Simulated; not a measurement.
Run report: MnCl2, single-point calculation

The run: single-point calculation of MnCl2 (R-3m, 3 atoms in the cell). Method and program: DFT, PBE, plane waves, PAW, spin-polarised.

The structure derives from an entry of the Crystallography Open Database. Figures and captions count atoms from 1; the log counts them from 0 in places.

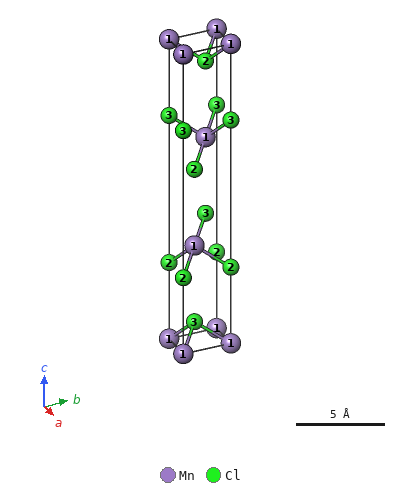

**Figure 1.** The structure (ball-and-stick view of the cell 3 times as large as that of the calculation, set on its symmetry axes, seen slightly off an axis; atoms are numbered from 1 in the order of the input). An atom can appear more than once, as a periodic image. Near neighbours in the periodic cell (some may lie outside the picture): Mn has 6 Cl at 2.54 Å; Cl has 3 Mn at 2.54 Å.

### Input
```yaml
crystal:
  lattice:
    - [1.839587147009, 1.062086134523, 5.844960242219]
    - [-1.839587147009, 1.062086134523, 5.844960242219]
    - [-8.786800515198e-35, -2.124172269047, 5.844960242219]
  atoms:
    - { symbol: Mn, position: [2.647928596784e-19, 2.647928596784e-19, 2.647928596784e-19], spin: 5.0 }
    - { symbol: Cl, position: [0.2544324813747, 0.2544324813747, 0.2544324813747] }
    - { symbol: Cl, position: [0.7455675186253, 0.7455675186253, 0.7455675186253] }
basis:
  ecutwfc: 420
  ecutrho_ratio: 4
  xc_grid: 3
kpoints:
  mp_grid: { grid: [12, 12, 12] }
hamiltonian:
  xc: pbe
scf:
  occupations: { method: gaussian, width: 0.05 }
output:
  forces: true
  stress: true
  write_density: true
  write_potential: true
  elf: true
  volumetric_format: npy
magnetization:
  spin_polarized: true
```

Machine: 4 threads of Arm Neoverse V1, 24 GiB of memory available, shared host.

Run as:
```bash
dft run input.yaml --threads 4 --pin off --max-ram 9216MiB --backend cpu --events-out ev --progress --plain --runs-dir out
```

### The program's output
```
basis.fft_grid_basis auto: the FFT boxes are laid along the combinations [[1, -1, 0], [0, 1, 0], [0, -1, 1]] of the cell's own vectors, 3.679, 6.219 and 3.679 Å long. The dense box has 25×45×25 points. Along the cell's own vectors, as sized, it would have 45×45×45, 3.24 times as many. Of the 12 symmetry operations that the crystal satisfies within crystal.symmetry.tolerance (time reversal apart; of a slab, those that keep its plane) the dense box along the cell's own vectors carries 12, and the one as laid loses 8 of those. basis.fft_grid_basis: typed keeps the cell's own vectors: state it where this run's energies or levels are differenced outside the engine with another run's, or held beside a run that keeps those vectors. Those combinations have planes normal to reciprocal vector 3, as the cell's own vectors have. Each planar average written beside output.write_density, output.write_potential has a row for each plane of the box: 25. The volumetric files lie along those combinations, not along the cell's own vectors: a cube or XSF file states them, and fields.json those of NumPy files.
Engine: dft, aarch64-unknown-linux-gnu
Pseudopotentials: kind: paw
Pseudopotential: Mn, paw, valence charge 15, recommended cutoff 420 eV (normal), Mn.paw
Pseudopotential: Cl, paw, valence charge 7, recommended cutoff 420 eV (normal), Cl.paw
Functional definition: PBE
  parameter kappa = 0.804
  parameter beta = 0.06672455060314922
  exchange = pbe_x(kappa = kappa, mu = beta*pi^2/3)
  correlation = pbe_c(beta = beta)
Crystal: 3 atoms, lattice volume = 68.519 Å³
Basis set: ecut = 420 eV, 1333 PW (Γ), FFT grids on a1−a2, a2, −a2+a3, exchange–correlation on 75×135×75 points (27 copies of the dense FFT grid, shifted against one another)
Bands: 21, of which v1, the nominal top of the filled ones, is band 15 counted from 1 (14 counted from 0)
Symmetry: 12 space group operations
Space group: R-3m (ITA 166), of the structure as read, at distance tolerance 4.1e-5 Å
Magnetic group: BNS 166.97 (UNI 1327), of the structure as read, at distance tolerance 4.1e-5 Å
k-points: 189 of 1728
Non-local potential: Mn, projectors of the file, l = 0: 3, l = 1: 2, l = 2: 3, l = 3: 1
Non-local potential: Cl, projectors of the file, l = 0: 2, l = 1: 2, l = 2: 2
PAW form: soft (Blöchl's): semilocal exchange-correlation on the pseudo side does not see the compensation charge
PAW one-centre angular grid: Mn, 590 points (default); XC on 64 Gauss nodes
PAW one-centre angular grid: Cl, 110 points (default); XC on 64 Gauss nodes
Initial density: superposition of atomic densities (chi_scale 0.1, normalization cell, long waves kept (reshape's long-wave potential 0.21 eV rms))
Starting moments: Σ|m| = 5 μB on 1 of 3 sites
Initial wavefunctions: pseudopotential atomic-orbital guess
Functional: x = pbe(κ = 0.804, μ = 0.2195149727645171), c = pbe(β = 0.06672455060314922)
SCF iter   1: F=—  HF=-6063.993916 eV  |F-HF|=—  |Δ(HF+E_count)|=         —  Δρ=1.08e-1 (↑6.72e-2 ↓1.08e-1)  dr2=2.75e1  dr2_m=3.42e-1  M=4.503 μB ∫|m|=4.503 μB  β_m=0.30  ethr=3.10e-3  ⟨swp⟩=5.8  Hψ=35904  notcnv=0
Mixer restart at iter 1: flushing history
preconditioner: auto → Kerker (q_TF=auto, 2.364 Å⁻¹)  [metal: Δε(μ)=0.001 eV  Ē_g=9.779 eV  σ=0.050 eV  W_gap=0.01  n_scr=16 (ndim 8)  ℏωp=20.6 eV  f_vac=0.061  D(μ)=8.55/eV (n_scr^D=128)]
spin=Collinear: Kerker preconditioning applied to the charge; magnetization (m = ρ↑ − ρ↓) channel mixes plain (no charge-response kernel on spin).
SCF iter   2: F=—  HF=-6062.101559 eV  |F-HF|=—  |Δ(HF+E_count)|=    1.89e0  Δρ=2.89e-2 (↑2.74e-2 ↓2.89e-2)  dr2=4.84e0  dr2_m=2.32e-2  M=5.000 μB ∫|m|=5.000 μB  β_m=0.36  ethr=3.10e-3  ⟨swp⟩=3.1  Hψ=20221  notcnv=0  defer=462
preconditioner: auto → none  [insulator: Δε(μ)=0.747 eV  Ē_g=10.291 eV  σ=0.050 eV  W_gap=1.00  n_scr=16 (ndim 8)  ℏωp=20.6 eV  f_vac=0.048  D(μ)=0.00/eV (n_scr^D=0)  ε∞_Penn≈5.0]
SCF iter   3: F=—  HF=-6061.093070 eV  |F-HF|=—  |Δ(HF+E_count)|=    1.01e0  Δρ=9.30e-3 (↑9.30e-3 ↓7.86e-3)  dr2=1.45e-1  dr2_m=2.23e-3  M=5.000 μB ∫|m|=5.000 μB  β_m=0.41  ethr=3.10e-3  ⟨swp⟩=3.2  Hψ=16453  notcnv=0  defer=585
SCF iter   4: F=—  HF=-6060.887275 eV  |F-HF|=—  |Δ(HF+E_count)|=         —  Δρ=4.62e-3 (↑4.62e-3 ↓3.82e-3)  dr2=2.21e-2  dr2_m=9.46e-4  M=5.000 μB ∫|m|=5.000 μB  β_m=0.41  ethr=5.00e-4  ⟨swp⟩=2.8  Hψ=16053  notcnv=0  defer=677
Mixer restart at iter 4: flushing history
SCF iter   5: F=—  HF=-6060.955039 eV  |F-HF|=—  |Δ(HF+E_count)|=   6.78e-2  Δρ=2.95e-3 (↑2.49e-3 ↓2.95e-3)  dr2=9.55e-3  dr2_m=4.56e-4  M=5.000 μB ∫|m|=5.000 μB  β_m=0.57  ethr=7.62e-5  ⟨swp⟩=2.6  Hψ=13549  notcnv=0  defer=677
SCF iter   6: F=—  HF=-6061.017465 eV  |F-HF|=—  |Δ(HF+E_count)|=   6.24e-2  Δρ=1.54e-3 (↑1.20e-3 ↓1.54e-3)  dr2=9.30e-4  dr2_m=8.74e-4  M=5.000 μB ∫|m|=5.000 μB  β_m=0.69  ethr=3.29e-5  ⟨swp⟩=2.1  Hψ=14862  notcnv=0  defer=677
SCF iter   7: F=—  HF=-6061.035070 eV  |F-HF|=—  |Δ(HF+E_count)|=   1.76e-2  Δρ=1.59e-3 (↑7.95e-4 ↓1.59e-3)  dr2=4.64e-3  dr2_m=1.64e-4  M=5.000 μB ∫|m|=5.000 μB  β_m=0.69  ethr=3.21e-6  ⟨swp⟩=2.0  Hψ=15152  notcnv=0  defer=677
SCF iter   8: F=—  HF=-6061.038023 eV  |F-HF|=—  |Δ(HF+E_count)|=   2.95e-3  Δρ=7.49e-4 (↑7.49e-4 ↓1.41e-4)  dr2=2.78e-4  dr2_m=8.22e-5  M=5.000 μB ∫|m|=5.000 μB  β_m=0.60  ethr=3.21e-6  ⟨swp⟩=2.1  Hψ=15350  notcnv=0  defer=677
SCF iter   9: F=—  HF=-6061.037869 eV  |F-HF|=—  |Δ(HF+E_count)|=   1.54e-4  Δρ=1.07e-4 (↑1.07e-4 ↓9.15e-5)  dr2=5.87e-6  dr2_m=5.71e-6  M=5.000 μB ∫|m|=5.000 μB  β_m=0.64  ethr=9.58e-7  ⟨swp⟩=2.0  Hψ=14226  notcnv=0  defer=677
SCF iter  10: F=—  HF=-6061.037858 eV  |F-HF|=—  |Δ(HF+E_count)|=   1.02e-5  Δρ=6.35e-5 (↑6.35e-5 ↓1.10e-5)  dr2=3.33e-6  dr2_m=5.02e-7  M=5.000 μB ∫|m|=5.000 μB  β_m=0.68  ethr=2.02e-8  ⟨swp⟩=2.0  Hψ=11290  notcnv=0  defer=677
SCF iter  11: F=—  HF=-6061.037860 eV  |F-HF|=—  |Δ(HF+E_count)|=   1.22e-6  Δρ=3.43e-6 (↑2.10e-6 ↓3.43e-6)  dr2=5.86e-9  dr2_m=3.29e-9  M=5.000 μB ∫|m|=5.000 μB  β_m=0.76  ethr=1.15e-8  ⟨swp⟩=2.1  Hψ=11586  notcnv=0  defer=677
SCF iter  12: F=-6061.037860 eV  HF=-6061.037860 eV  |F-HF|=1.66e-9  |Δ(HF+E_count)|=   2.00e-8  Δρ=1.48e-6 (↑8.30e-7 ↓1.48e-6)  dr2=2.45e-9  dr2_m=4.96e-10  M=5.000 μB ∫|m|=5.000 μB  ethr=2.02e-11  ⟨swp⟩=8.2  Hψ=52241  notcnv=0
SCF 1 converged in 12 iterations: F = -6061.037860 eV  dr2 = 2.45e-9
  greatest PAW one-centre occupation: 1.004 electrons in one spin orbital (limit 2), on the Mn atom at site 0 (counted from 0), in its partial waves of l = 1
```

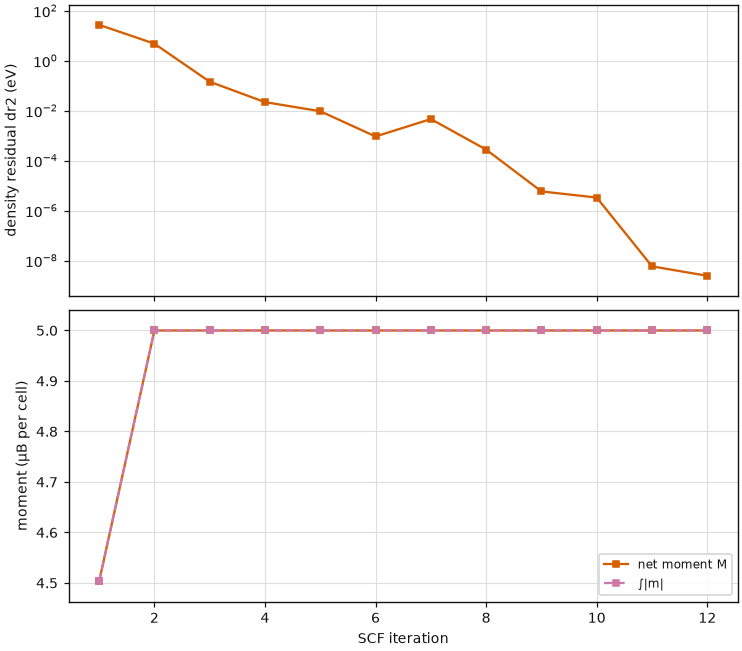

**Figure 2.** Convergence of the self-consistent field: density residual dr2 and magnetic moment against the SCF iteration. The residual comes down, with one marked jump up, by a factor of about 5, at step 7. The net moment goes from 4.5 to 5.0 μB per cell.

```
the search or the solves at the SCF's close seem to have found levels that the self-consistency loop had missed (the run counts 1). By its estimate they hold under 1e-12 electrons; where the run keeps them, the occupations were computed again with them
SCF converged after 12 iterations
Magnetization: 5.0000 μB (17.0000 up, 12.0000 down)
Absolute magnetization: 5.0000 μB (∫|ρ↑−ρ↓|, with the PAW one-centre terms)
Spin contamination: 0.0061 ħ² per cell (⟨S²⟩ above its minimum at these occupations)
Per-site moments (μB) at R_I (Å): [(4.371407988921062, 1.0456876786894487), (0.11887969001315404, 1.0456876786894487), (0.11887969001315359, 1.045687678689449)]
Free energy (F): -6061.037860 eV
Harris-Foulkes:  -6061.037860 eV  (|F-HF|=1.66e-9)
Internal energy: -6061.037860 eV  (E = F + TS)
E sigma→0 (E₀):  -6061.037860 eV
Fermi energy:    5.733767 eV
--- Per-component energies (eV) ---
  E_band       = -406.504367
  E_kinetic    = 620.714994
  E_local      = -3616.202953  (includes V_loc(G=0)·N_el)
  E_nonlocal   = 311.547625
  E_hartree    = 1483.593735
  E_xc         = -324.412144
  E_vxc        = -384.794586  (∫ρ·V_xc dr)
  E_paw        = -2626.935130  (= ΣΔE_a)
  E_vpaw       = -304.960076  (= ΣTr[D̂ρ^β])
  E_aug_tail   = 0.000169  (compensation charges beyond the density's cutoff)
  E_ewald      = -1909.344155
  E_smearing   = -0.000000  (= −TS)
  E_closure    = 0.000000  (closes the sum)
  Σ components = -6061.037860   (vs F -6061.037860, Δ=0.00e0)
--- Forces (eV/Å), atoms counted from 1 ---
  atom   1  Mn    -0.00000000     0.00000000     0.00000000
  atom   2  Cl     0.00000000    -0.00000000     0.00750826
  atom   3  Cl    -0.00000000     0.00000000    -0.00750826
  max |Σ_I F_I| component: 5.25e-31 eV/Å
--- Stress (GPa, compression-positive) ---
        1.363653       0.000000      -0.000000
        0.000000       1.363653      -0.000000
       -0.000000      -0.000000       1.583360
  P = ⅓ Tr σ = 1.4369 GPa (14.369 kbar)
--- Band table (eV; the first three rows and the last of 378) ---
  k-point 0 ↑: bands = ["-76.0149", "-44.7829", "-44.7652", "-44.7652", "-10.7118", "-9.8855", "-0.3963", "0.8341", "0.8341", "2.7935", "2.7935", "2.8069", "2.8069", "3.0956", "3.2312", "4.8630", "4.8630", "8.3052", "10.0114", "13.1494", "13.1494"]
  k-point 1 ↑: bands = ["-76.0148", "-44.7828", "-44.7656", "-44.7653", "-10.6735", "-9.8789", "-0.3329", "0.7842", "0.8504", "2.3412", "2.5040", "2.9213", "3.0630", "3.0770", "3.3178", "4.7571", "4.8300", "8.5838", "10.2931", "12.8045", "13.2957"]
  k-point 2 ↑: bands = ["-76.0148", "-44.7827", "-44.7668", "-44.7656", "-10.5653", "-9.8622", "-0.1581", "0.6641", "0.8929", "1.6756", "2.2247", "2.8358", "3.0068", "3.2383", "3.4121", "4.5707", "4.7604", "9.2594", "10.9300", "12.2814", "13.6682"]
  k-point 188 ↓: bands = ["-71.1236", "-39.9788", "-39.9695", "-39.9695", "-10.3798", "-9.9140", "0.8463", "1.9552", "1.9552", "2.0879", "2.8523", "2.8523", "6.9446", "6.9446", "7.1619", "8.0630", "8.0630", "10.5211", "10.6851", "14.0611", "14.2684"]
```

### File rho_z.tsv
```
# z_ang	rho[e/angstrom^3]	rho_spin[e/angstrom^3]
# format = dft-planar-average/11
# lattice	1.839587147	1.062086135	5.844960242
# lattice	-1.839587147	1.062086135	5.844960242
# lattice	-0.000000000	-2.124172269	5.844960242
# sites	3
# site	25	-0.000000000	-0.000000000	0.000000000
# site	17	-0.000000000	-0.000000000	4.461443214
# site	17	-0.000000000	-0.000000000	13.073437513
0.000000	9.531668e-1	2.541999e-1
0.248759	8.981751e-1	2.343370e-1
0.497518	7.592888e-1	1.852147e-1
0.746277	5.938973e-1	1.290591e-1
0.995036	4.516916e-1	8.313745e-2
1.243795	3.538871e-1	5.244494e-2
1.492554	2.980388e-1	3.390872e-2
1.741313	2.718480e-1	2.283906e-2
1.990072	2.611764e-1	1.584732e-2
2.238832	2.530883e-1	1.107204e-2
2.487591	2.398291e-1	7.675339e-3
2.736350	2.227067e-1	5.365524e-3
2.985109	2.102695e-1	4.150497e-3
3.233868	2.102695e-1	4.150497e-3
3.482627	2.227067e-1	5.365524e-3
3.731386	2.398291e-1	7.675339e-3
3.980145	2.530883e-1	1.107204e-2
4.228904	2.611764e-1	1.584732e-2
4.477663	2.718480e-1	2.283906e-2
4.726422	2.980388e-1	3.390872e-2
4.975181	3.538871e-1	5.244494e-2
5.223940	4.516916e-1	8.313745e-2
5.472699	5.938973e-1	1.290591e-1
5.721458	7.592888e-1	1.852147e-1
5.970217	8.981751e-1	2.343370e-1
```

### File v_z.tsv
```
# z_ang	v_es[eV]	v_tot_up[eV]	v_tot_dn[eV]
# format = dft-planar-average/11
# xc	pbe
# density_cutoff_ev	1680
# datasets	Mn=:simpson_from_first_knot:soft	Cl=:simpson_from_first_knot:soft
# lattice	1.839587147	1.062086135	5.844960242
# lattice	-1.839587147	1.062086135	5.844960242
# lattice	-0.000000000	-2.124172269	5.844960242
# sites	3
# site	25	-0.000000000	-0.000000000	0.000000000
# site	17	-0.000000000	-0.000000000	4.461443214
# site	17	-0.000000000	-0.000000000	13.073437513
0.000000	1.408710e0	-9.039909e0	-8.438088e0
0.248759	1.273059e0	-9.126954e0	-8.518384e0
0.497518	1.049126e0	-9.210478e0	-8.572790e0
0.746277	1.002046e0	-9.049218e0	-8.366829e0
0.995036	1.250640e0	-8.541083e0	-7.830062e0
1.243795	1.782345e0	-7.695798e0	-7.008079e0
1.492554	2.493211e0	-6.630640e0	-6.050709e0
1.741313	3.267135e0	-5.500929e0	-5.064664e0
1.990072	4.050059e0	-4.410720e0	-4.105408e0
2.238832	4.887690e0	-3.337287e0	-3.194174e0
2.487591	5.773713e0	-2.282316e0	-2.267621e0
2.736350	6.602740e0	-1.353204e0	-1.366723e0
2.985109	7.155166e0	-7.617010e-1	-7.842984e-1
3.233868	7.155166e0	-7.617010e-1	-7.842984e-1
3.482627	6.602740e0	-1.353204e0	-1.366723e0
3.731386	5.773713e0	-2.282316e0	-2.267621e0
3.980145	4.887690e0	-3.337287e0	-3.194174e0
4.228904	4.050059e0	-4.410720e0	-4.105408e0
4.477663	3.267135e0	-5.500929e0	-5.064664e0
4.726422	2.493211e0	-6.630640e0	-6.050709e0
4.975181	1.782345e0	-7.695798e0	-7.008079e0
5.223940	1.250640e0	-8.541083e0	-7.830062e0
5.472699	1.002046e0	-9.049218e0	-8.366829e0
5.721458	1.049126e0	-9.210478e0	-8.572790e0
5.970217	1.273059e0	-9.126954e0	-8.518384e0
```

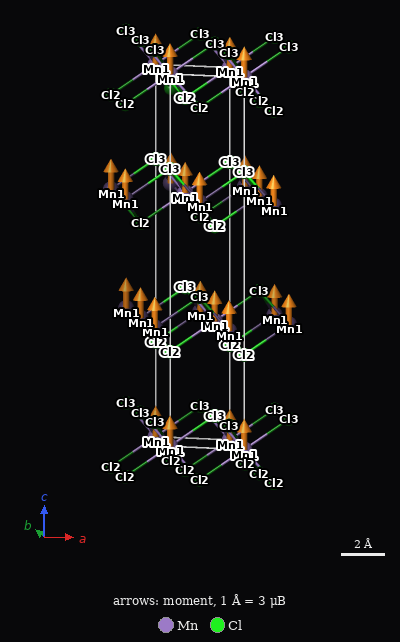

**Figure 3.** Magnetic moments of the sites as orange arrows (ball-and-stick view of the cell 3 times as large as that of the calculation, set on its symmetry axes, seen slightly off an axis; neighbours outside the cell are drawn fainter; atoms are numbered from 1 in the order of the input); small moments hardly show. The run is collinear, so the axis drawn is arbitrary. Site moments: Mn1 (4.37 μB); Cl2, Cl3 (0.12 μB). They are counted near the atoms and needn't add up to the moment of the cell.

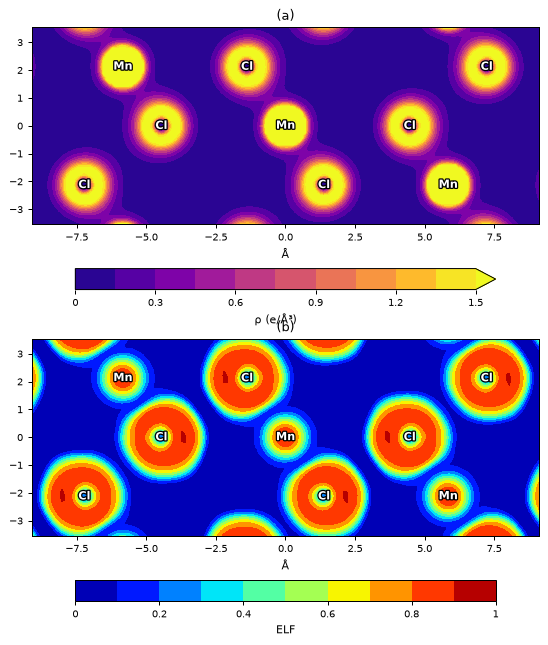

**Figure 4.** (a) valence pseudo-density; (b) ELF on the (110) plane of the conventional cell. The section cuts through Mn and Cl sites. Mn–Cl (2.53 Å): ρ is about 0.34 e/Å³ halfway; the ELF is about 0.35 at the midpoint (a largely ionic contact). Away from the nuclei the density in this plane falls to 0.005 e/Å³ at its lowest. The strong features right at Mn lie inside the PAW spheres (semicore, d or f shells) and say nothing about bonding. In a PAW calculation such maps are meaningful between the atoms, not at the nuclei.

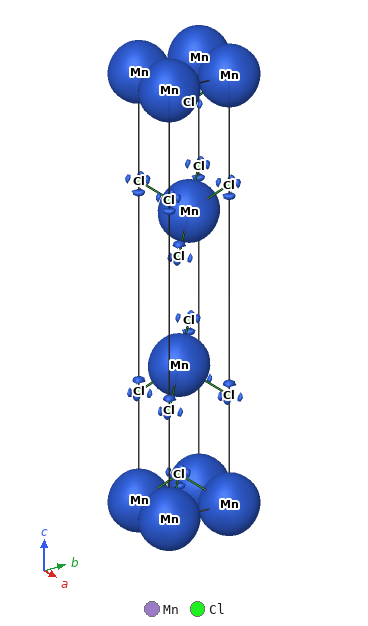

**Figure 5.** Isosurfaces of the spin density (up minus down) at +0.05 (blue) and −0.05 e/Å³ (red), seen slightly off an axis. Sticks mark near contacts. The outline is the cell set on symmetry axes. The cell of the calculation (3 atoms) carries 5.0 μB net. Only one sign reaches the isovalue.

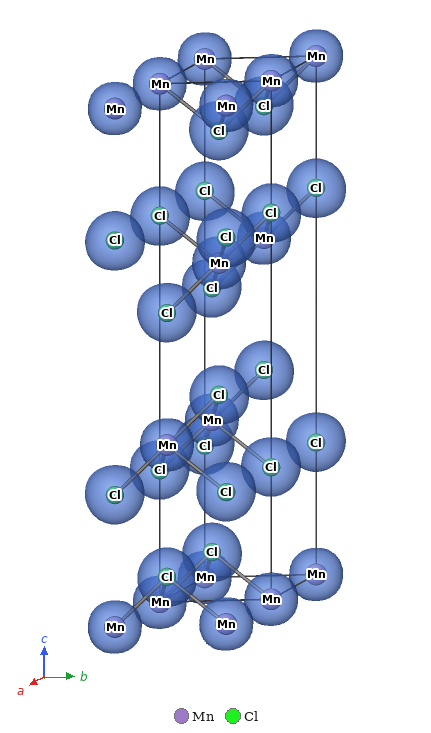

**Figure 6.** Isosurface of the valence charge density (pseudo) at 0.6 e/Å³ (blue), seen at an oblique angle. Sticks mark near contacts. The outline is the cell set on symmetry axes. At this value the density breaks into separate islands; it holds about 75 % of the electrons treated as valence (semicore included). It is pinched off along the Mn–Cl (2.53 Å) contacts. On the grid the lowest density along these lines, outside the cores, is 0.31 e/Å³ (Mn–Cl, 2.53 Å).

### Results in brief

| quantity | value |
| --- | --- |
| outcome | converged |
| space group (tolerance 0.01 Å) | R-3m (166) |
| electrons treated | 29 |
| free energy | −6061.0379 eV |
| Fermi energy | 5.734 eV |
| gap on the k-point mesh | 1.63 eV |
| net moment of the cell | 5.00 μB |
| integrated absolute moment | 5.00 μB |
| pressure | 1.44 GPa |
| largest force (length of the vector) | 0.008 eV/Å |
| wall time | 15 s (CPU time 55 s) |
| peak memory | 0.69 GiB |

### Notes

Settings chosen away from the usual ones: basis.xc_grid = 3. Semilocal DFT without U tends to delocalise the d electrons of such compounds and to underestimate the gap.
